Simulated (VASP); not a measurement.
## LaAsRuO: accuracy against cost in the SCF threshold and speed settings

How sensitive are energy, pressure and forces of LaAsRuO to the SCF threshold and speed settings? The series runs use PBE. The SCF threshold tried: EDIFF = 0.01; EDIFF = 0.001; EDIFF = 1E-04; EDIFF = 1E-05; EDIFF = 1E-06; EDIFF = 1E-08. The speed settings tried: KPAR = 1, NCORE = 1; KPAR = 1, NCORE = 2; KPAR = 1, NCORE = 8; KPAR = 2, NCORE = 1; KPAR = 2, NCORE = 4; KPAR = 8, NCORE = 1; LREAL = Auto; NSIM = 1; NSIM = 8; ALGO = Fast; ISYM = 0; PREC = Normal; LPLANE = .FALSE.. The start is a computed cell from the Materials Project.

Program: VASP 6.6.1. Level of theory: PBE, no spin polarisation; plane waves and PAW (La, As, Ru_pv, O). Results are calculated unless marked as measured.

### Step 1. Set-up

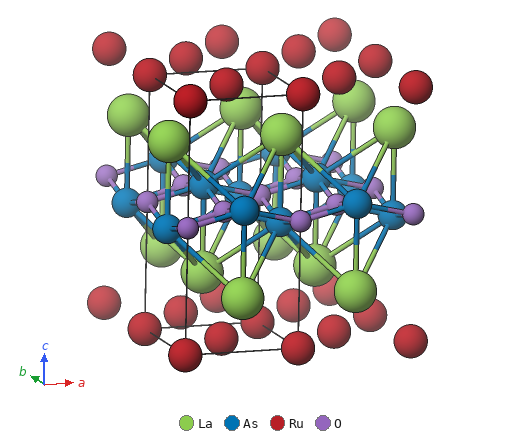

The starting structure, seen slightly off an axis (lanthanum green, arsenic blue, ruthenium red, oxygen purple). 2×2×1 cells are drawn. Some periodic images of atoms are drawn too.

Structure file:

```xyz
8
Lattice="4.1876 0.0000 0.0000 0.0000 4.1876 0.0000 0.0000 0.0000 9.1159" Properties=species:S:1:pos:R:3 pbc="T T T"
La    0.0000    2.0938    7.2000
La    2.0938    0.0000    1.9158
As    0.0000    2.0938    4.0582
As    2.0938    0.0000    5.0576
Ru    0.0000    0.0000    0.0000
Ru    2.0938    2.0938    0.0000
O     0.0000    0.0000    4.5579
O     2.0938    2.0938    4.5579
```

### Step 2. SCF threshold: EDIFF = 0.01

EDIFF stops the electronic loop; forces need it tighter than energies do. PBE, the usual starting point, adds the gradient of the density.

INCAR reads:

```
SYSTEM = LaAsRuO
PREC = Accurate
ENCUT = 520
EDIFF = 0.01
NELM = 100
ISMEAR = -1
SIGMA = 0.05
LREAL = .FALSE.
ALGO = Normal
GGA = PE
NBANDS = 44
LASPH = .TRUE.
LORBIT = 11
LWAVE = .FALSE.
LCHARG = .FALSE.
KPAR = 8
ISIF = 2
```

POSCAR reads:

```
LaAsRuO
1.0
    4.1875720000      0.0000000000      0.0000000000
    0.0000000000      4.1875720000      0.0000000000
    0.0000000000      0.0000000000      9.1158540000
La As Ru O
2 2 2 2
Direct
    0.0000000000      0.5000000000      0.7898370000
    0.5000000000      0.0000000000      0.2101630000
    0.0000000000      0.5000000000      0.4451850000
    0.5000000000      0.0000000000      0.5548150000
    0.0000000000      0.0000000000      0.0000000000
    0.5000000000      0.5000000000      0.0000000000
    0.0000000000      0.0000000000      0.5000000000
    0.5000000000      0.5000000000      0.5000000000
```

KPOINTS reads:

```
Automatic mesh
0
Gamma
6 6 3
0 0 0
```

Potentials, in the order of the species: La, As, Ru_pv and O (PBE family, release 64).

Run with:

```
> mpirun -np 8 vasp_std
```

Log:

```text
[banner, memory and clock lines left out]
running    8 mpi-ranks, on    1 nodes
 distrk:  each k-point on    1 cores,    8 groups
 distr:  one band on    1 cores,    1 groups

 POSCAR found type information on POSCAR LaAsRuO
 POSCAR found :  4 types and       8 ions
|                                                                             |
|           W    W    AA    RRRRR   N    N  II  N    N   GGGG   !!!           |
|           W    W   A  A   R    R  NN   N  II  NN   N  G    G  !!!           |
|           W    W  A    A  R    R  N N  N  II  N N  N  G       !!!           |
|           W WW W  AAAAAA  RRRRR   N  N N  II  N  N N  G  GGG   !            |
|           WW  WW  A    A  R   R   N   NN  II  N   NN  G    G                |
|           W    W  A    A  R    R  N    N  II  N    N   GGGG   !!!           |
|                                                                             |
|     For optimal performance we recommend to set                             |
|       NCORE = 2 up to number-of-cores-per-socket                            |
|     NCORE specifies how many cores store one orbital (NPAR=cpu/NCORE).      |
|     This setting can greatly improve the performance of VASP for DFT.       |
|     The default, NCORE=1 might be grossly inefficient on modern             |
|     multi-core architectures or massively parallel machines. Do your        |
|     Unfortunately you need to use the default for GW and RPA                |
|     calculations (for HF NCORE is supported but not extensively tested      |
|     yet).                                                                   |
|                                                                             |

 LDA part: xc-table for (Slater+PW92), standard interpolation
 POSCAR, INCAR and KPOINTS ok, starting setup
 FFT: planning ... GRIDC
 FFT: planning ... GRID_SOFT
 FFT: planning ... GRID
 WAVECAR not read
 entering main loop
       N       E                     dE             d eps       ncg     rms          rms(c)
DAV:   1     0.978268513781E+03    0.97827E+03   -0.30933E+04  1904   0.230E+03
DAV:   2     0.151443481232E+03   -0.82683E+03   -0.80190E+03  2076   0.493E+02
DAV:   3    -0.130267608061E+02   -0.16447E+03   -0.15903E+03  2640   0.235E+02
DAV:   4    -0.486733698719E+02   -0.35647E+02   -0.34051E+02  3244   0.739E+01
DAV:   5    -0.532247388539E+02   -0.45514E+01   -0.44659E+01  3360   0.276E+01    0.131E+01
DAV:   6    -0.508637517666E+02    0.23610E+01   -0.83585E+01  2648   0.209E+01    0.126E+01
DAV:   7    -0.496175352851E+02    0.12462E+01   -0.30903E+01  3024   0.262E+01    0.744E+00
DAV:   8    -0.488628659099E+02    0.75467E+00   -0.73623E+00  3264   0.115E+01    0.302E+00
DAV:   9    -0.488571018547E+02    0.57641E-02   -0.89653E-01  3096   0.432E+00    0.120E+00
DAV:  10    -0.488378692473E+02    0.19233E-01   -0.15663E-01  2624   0.243E+00    0.445E-01
DAV:  11    -0.488366535469E+02    0.12157E-02   -0.30791E-02  1648   0.986E-01
   1 F= -.48836654E+02 E0= -.48813027E+02  d E =-.472535E-01
```

It took 27 s on 8 MPI ranks of Intel Xeon Platinum 8259CL at 2.50GHz (Skylake/Cascade Lake), shared host; peak memory 2.9 GiB.

Lines that name or quote the potential files are left out of all logs, and their timing lines are given in words.

Parts of OUTCAR (step 2):

```text
ion  position               nearest neighbor table
   1  0.000  0.500  0.790-   5 2.84   6 2.84   5 2.84   6 2.84   3 3.14
   2  0.500  0.000  0.210-   5 2.84   6 2.84   6 2.84   5 2.84   4 3.14
   3  0.000  0.500  0.445-   7 2.15   8 2.15   7 2.15   8 2.15   1 3.14
   4  0.500  0.000  0.555-   7 2.15   8 2.15   8 2.15   7 2.15   2 3.14
   5  0.000  0.000  0.000-   1 2.84   2 2.84   1 2.84   2 2.84   6 2.96   6 2.96   6 2.96   6 2.96

  LATTYP: Found a simple tetragonal cell.
 ALAT       =     4.1875720000
 C/A-ratio  =     2.1768829288

 Subroutine GETGRP returns: Found 16 space group operations
 (whereof  8 operations were pure point group operations)

The static configuration has the point symmetry D_2d.
 The point group associated with its full space group is D_4h.

 Found     20 irreducible k-points:

   k-points           NKPTS =     20   k-points in BZ     NKDIM =     20   number of bands    NBANDS=     44

   dimension x,y,z NGX =    32 NGY =   32 NGZ =   70
   dimension x,y,z NGXF=    64 NGYF=   64 NGZF=  140

   ENCUT  =  520.0 eV  38.22 Ry    6.18 a.u.   7.79  7.79 16.95*2*pi/ulx,y,z

   NELECT =      72.0000    total number of electrons

 k-points in reciprocal lattice and weights: Automatic mesh
   0.00000000  0.00000000  0.00000000       0.009
   0.16666667  0.00000000  0.00000000       0.037
   0.33333333  0.00000000  0.00000000       0.037
   0.50000000  0.00000000  0.00000000       0.019
   0.16666667  0.16666667  0.00000000       0.037
   0.33333333  0.16666667  0.00000000       0.074
   0.50000000  0.16666667  0.00000000       0.037
   0.33333333  0.33333333  0.00000000       0.037
   0.50000000  0.33333333  0.00000000       0.037
[...]
0.50000000  0.33333333  0.33333333       0.074
   0.50000000  0.50000000  0.33333333       0.019

 average (electrostatic) potential at core
       1 -95.8259       2 -95.8259       3 -48.3625       4 -48.3625       5 -71.1560
       6 -71.1560       7 -69.5426       8 -69.5426

 E-fermi :   7.3182

 k-point     1 :       0.0000    0.0000    0.0000
  band No.  band energies     occupation
    ...
     31       5.5672      2.00000
     32       6.5714      2.00000
     33       6.8306      1.99988
     34       7.0461      1.99138
     35       7.0461      1.99138
     36       7.7540      0.00033
     37       8.7146      0.00000
     38       8.8991      0.00000
     39       9.2954      0.00000
     40       9.5514      0.00000
    ...

 k-point     2 :       0.1667    0.0000    0.0000
  band No.  band energies     occupation
    ...
     31       5.7271      2.00000
     32       6.4630      2.00000
     33       6.6191      2.00000
     34       6.8781      1.99970
     35       7.3309      0.87430
     36       7.6836      0.00134
     37       8.2334      0.00000
     38       8.4945      0.00000
     39       8.7237      0.00000
     40       9.1637      0.00000
    ...

 k-point     3 :       0.3333    0.0000    0.0000
  band No.  band energies     occupation
    ...
     33       6.5000      2.00000
     34       6.6882      1.99999
     35       6.9712      1.99806
     36       7.1344      1.95062
     37       7.2073      1.80360
     38       7.9392      0.00001
     39       8.4607      0.00000
     40       8.7868      0.00000
     41       9.3970      0.00000
     42       9.6553      0.00000
    ...

  Total       -0.0827689     -0.0827689     -0.0528937      0.0000000      0.0000000      0.0000000
  in kB       -0.8295754     -0.8295754     -0.5301428      0.0000000      0.0000000      0.0000000
  external PRESSURE =      -0.7297645 kB  Pullay stress =       0.0000000 kB

  energy-cutoff  :      520.00
  volume of cell :      159.85
      direct lattice vectors                 reciprocal lattice vectors
     4.187572000  0.000000000  0.000000000     0.238801864  0.000000000  0.000000000
     0.000000000  4.187572000  0.000000000     0.000000000  0.238801864  0.000000000
     0.000000000  0.000000000  9.115854000     0.000000000  0.000000000  0.109698993

 POSITION                                       TOTAL-FORCE (eV/Angst)
 -----------------------------------------------------------------------------------
      0.00000      2.09379      7.20004        -0.000000     -0.000000      0.290334
      2.09379      0.00000      1.91582         0.000000      0.000000     -0.290334
      0.00000      2.09379      4.05824         0.000000     -0.000000     -0.225840
      2.09379      0.00000      5.05761         0.000000      0.000000      0.225840
      0.00000      0.00000      0.00000         0.000000      0.000000      0.000000
      2.09379      2.09379      0.00000         0.000000     -0.000000      0.000000
      0.00000      0.00000      4.55793        -0.000000      0.000000      0.000000
      2.09379      2.09379      4.55793         0.000000      0.000000      0.000000
 -----------------------------------------------------------------------------------
    total drift:                                0.000000     -0.000000     -0.000000

  FREE ENERGIE OF THE ION-ELECTRON SYSTEM (eV)
  ---------------------------------------------------
  free  energy   TOTEN  =       -48.8366535469 eV

  energy  without entropy=      -48.7894000753  energy(sigma->0) =      -48.81302681

 total charge
# of ion       s       p       d       f       tot
--------------------------------------------------
    1        2.040   5.567   0.904   0.248   8.758
    2        2.040   5.567   0.904   0.248   8.758
    3        1.359   1.180   0.083   0.000   2.622
    4        1.359   1.180   0.083   0.000   2.622
    5        0.369   6.065   6.241   0.000  12.676
    6        0.369   6.065   6.241   0.000  12.676
    7        1.614   3.306   0.000   0.000   4.920
    8        1.614   3.306   0.000   0.000   4.920
--------------------------------------------------
tot         10.762  32.236  14.457   0.496  57.952

[... 3 further parts left out ...]
```

This run has no spin polarisation, although Ru can carry a moment. The k-mesh is coarse for a metal.

Numbers from this step:

```yaml
electronic_steps: 11
electrons: 72
bands: 44
irreducible_k_points: 20
symmetry_operations: 16
free_energy_toten: -48.84 eV
energy_at_zero_smearing: -48.81 eV
fermi_energy: 7.318 eV
pressure: -0.07298 GPa
metallic: yes
```

The series starts at -6.1016 eV an atom and -0.07 GPa, after 11 cycles in 27 s.

### Step 3. SCF threshold: EDIFF = 0.001

Changes to INCAR since step 2:

```diff
@@ -3,3 +3,3 @@
 ENCUT = 520
-EDIFF = 0.01
+EDIFF = 0.001
 NELM = 100
```

POSCAR is that of step 2.

KPOINTS is that of step 2.

Run with:

```
> mpirun -np 8 vasp_std
```

Log:

```text
[banner, memory and clock lines left out]
running    8 mpi-ranks, on    1 nodes
[...]
[... a notice as in an earlier step ...]

 LDA part: xc-table for (Slater+PW92), standard interpolation
 POSCAR, INCAR and KPOINTS ok, starting setup
[...]
entering main loop
       N       E                     dE             d eps       ncg     rms          rms(c)
[... 9 cycles as in an earlier step ...]
DAV:  10    -0.488382000110E+02    0.18902E-01   -0.15998E-01  3112   0.243E+00    0.444E-01
DAV:  11    -0.488375554840E+02    0.64453E-03   -0.33498E-02  3008   0.754E-01    0.263E-01
DAV:  12    -0.488378689092E+02   -0.31343E-03   -0.36463E-03  1968   0.433E-01
   1 F= -.48837869E+02 E0= -.48814133E+02  d E =-.474721E-01
```

It took 28 s on 8 MPI ranks; peak memory 2.9 GiB.

OUTCAR, selected parts (step 3):

```text
  Total        0.0905617      0.0905617      0.0177343      0.0000000      0.0000000      0.0000000
  in kB        0.9076814      0.9076814      0.1777476      0.0000000      0.0000000      0.0000000
  external PRESSURE =       0.6643701 kB  Pullay stress =       0.0000000 kB

 POSITION                                       TOTAL-FORCE (eV/Angst)
 -----------------------------------------------------------------------------------
      0.00000      2.09379      7.20004        -0.000000     -0.000000      0.136402
      2.09379      0.00000      1.91582         0.000000     -0.000000     -0.136402
      0.00000      2.09379      4.05824        -0.000000     -0.000000     -0.237833
      2.09379      0.00000      5.05761         0.000000     -0.000000      0.237833
      0.00000      0.00000      0.00000         0.000000     -0.000000     -0.000000
      2.09379      2.09379      0.00000         0.000000      0.000000     -0.000000
      0.00000      0.00000      4.55793         0.000000     -0.000000     -0.000000
      2.09379      2.09379      4.55793         0.000000     -0.000000     -0.000000
 -----------------------------------------------------------------------------------
    total drift:                                0.000000     -0.000000     -0.000000

  FREE ENERGIE OF THE ION-ELECTRON SYSTEM (eV)
  ---------------------------------------------------
  free  energy   TOTEN  =       -48.8378689092 eV

  energy  without entropy=      -48.7903968278  energy(sigma->0) =      -48.81413287

[... 2 parts as in an earlier step ...]

[... 1 further part left out ...]
[key lines of the parts left out:]
E-fermi :   7.3235
```

Against the run before the energy moves by -0.14 meV an atom and the pressure by +0.14 GPa, after 12 cycles in 28 s.

### Step 4. SCF threshold: EDIFF = 1E-04

Changes to INCAR since step 3:

```diff
@@ -3,3 +3,3 @@
 ENCUT = 520
-EDIFF = 0.001
+EDIFF = 1E-04
 NELM = 100
```

POSCAR is that of step 3.

KPOINTS is that of step 3.

Run with:

```
> mpirun -np 8 vasp_std
```

Log:

```text
[... set-up lines as in an earlier step ...]
 entering main loop
       N       E                     dE             d eps       ncg     rms          rms(c)
[... 10 cycles as in an earlier step ...]
DAV:  11    -0.488375616173E+02    0.63839E-03   -0.33559E-02  3088   0.754E-01    0.263E-01
DAV:  12    -0.488379668031E+02   -0.40519E-03   -0.45364E-03  3216   0.424E-01    0.637E-02
DAV:  13    -0.488380221546E+02   -0.55352E-04   -0.45778E-04  1840   0.113E-01
   1 F= -.48838022E+02 E0= -.48814330E+02  d E =-.473850E-01
```

It took 31 s on 8 MPI ranks; peak memory 3 GiB.

Parts of OUTCAR (step 4):

```text
  Total        0.1566744      0.1566744      0.0054816      0.0000000     -0.0000000      0.0000000
  in kB        1.5703149      1.5703149      0.0549407      0.0000000     -0.0000000      0.0000000
  external PRESSURE =       1.0651902 kB  Pullay stress =       0.0000000 kB

 POSITION                                       TOTAL-FORCE (eV/Angst)
 -----------------------------------------------------------------------------------
      0.00000      2.09379      7.20004         0.000000      0.000000      0.149480
      2.09379      0.00000      1.91582        -0.000000     -0.000000     -0.149480
      0.00000      2.09379      4.05824         0.000000      0.000000     -0.239490
      2.09379      0.00000      5.05761         0.000000      0.000000      0.239490
      0.00000      0.00000      0.00000         0.000000      0.000000     -0.000000
      2.09379      2.09379      0.00000        -0.000000     -0.000000     -0.000000
      0.00000      0.00000      4.55793         0.000000      0.000000     -0.000000
      2.09379      2.09379      4.55793         0.000000      0.000000     -0.000000
 -----------------------------------------------------------------------------------
    total drift:                                0.000000     -0.000000     -0.000000

  FREE ENERGIE OF THE ION-ELECTRON SYSTEM (eV)
  ---------------------------------------------------
  free  energy   TOTEN  =       -48.8380221546 eV

  energy  without entropy=      -48.7906371802  energy(sigma->0) =      -48.81432967

[... 2 parts as in an earlier step ...]

[... 1 further part left out ...]
[key lines of the parts left out:]
E-fermi :   7.3232
```

Against the run before the energy moves by -0.02 meV an atom and the pressure by +0.04 GPa, after 13 cycles in 31 s.

### Step 5. SCF threshold: EDIFF = 1E-05

Changes to INCAR since step 4:

```diff
@@ -3,3 +3,3 @@
 ENCUT = 520
-EDIFF = 1E-04
+EDIFF = 1E-05
 NELM = 100
```

POSCAR is that of step 4.

KPOINTS is that of step 4.

Run with:

```
> mpirun -np 8 vasp_std
```

Log:

```text
[... set-up lines as in an earlier step ...]
 entering main loop
       N       E                     dE             d eps       ncg     rms          rms(c)
[... 12 cycles as in an earlier step ...]
DAV:  13    -0.488380306288E+02   -0.63826E-04   -0.54255E-04  3168   0.113E-01    0.352E-02
DAV:  14    -0.488380430953E+02   -0.12467E-04   -0.81505E-05  2688   0.564E-02    0.118E-02
DAV:  15    -0.488380423662E+02    0.72909E-06   -0.16605E-05  1320   0.280E-02
   1 F= -.48838042E+02 E0= -.48814336E+02  d E =-.474134E-01
```

Run time: 35 s. Hardware: 8 MPI ranks; peak memory 3 GiB; 4.2 min of CPU time.

From OUTCAR (step 5):

```text
  Total        0.0963257      0.0963257     -0.0807890      0.0000000      0.0000000      0.0000000
  in kB        0.9654520      0.9654520     -0.8097312      0.0000000      0.0000000      0.0000000
  external PRESSURE =       0.3737243 kB  Pullay stress =       0.0000000 kB

 POSITION                                       TOTAL-FORCE (eV/Angst)
 -----------------------------------------------------------------------------------
      0.00000      2.09379      7.20004         0.000000      0.000000      0.140447
      2.09379      0.00000      1.91582         0.000000      0.000000     -0.140447
      0.00000      2.09379      4.05824        -0.000000      0.000000     -0.239189
      2.09379      0.00000      5.05761         0.000000      0.000000      0.239189
      0.00000      0.00000      0.00000         0.000000      0.000000      0.000000
      2.09379      2.09379      0.00000         0.000000     -0.000000      0.000000
      0.00000      0.00000      4.55793         0.000000      0.000000      0.000000
      2.09379      2.09379      4.55793         0.000000     -0.000000      0.000000
 -----------------------------------------------------------------------------------
    total drift:                                0.000000     -0.000000     -0.000000

  FREE ENERGIE OF THE ION-ELECTRON SYSTEM (eV)
  ---------------------------------------------------
  free  energy   TOTEN  =       -48.8380423662 eV

  energy  without entropy=      -48.7906289429  energy(sigma->0) =      -48.81433565

[... 2 parts as in an earlier step ...]

[... 1 further part left out ...]
[key lines of the parts left out:]
E-fermi :   7.3241
```

Against the run before the energy stays within 0.01 meV an atom; the pressure moves by -0.07 GPa, after 15 cycles in 35 s.

(Part 1 of 4 ends here.)

[Lines on the potential files, build, host, timing and source positions are cut from VASP's logs without a mark.]

[Logs are printed without paths, hosts, clocks, repeated set-up lines and the standing remarks that a program may print on its own settings, such as how far it seeks lower states.]

[Hosts, paths, dates, database ids (printed as entryN), source tags and the programs' standing remarks are cut or masked in the printed files.]

[A measured line is paired with the nearest computed mode of its activity, which favours agreement.]

[In band tables of VASP the shares of atoms and orbitals are scaled to a sum of 1 inside the atoms' spheres.]
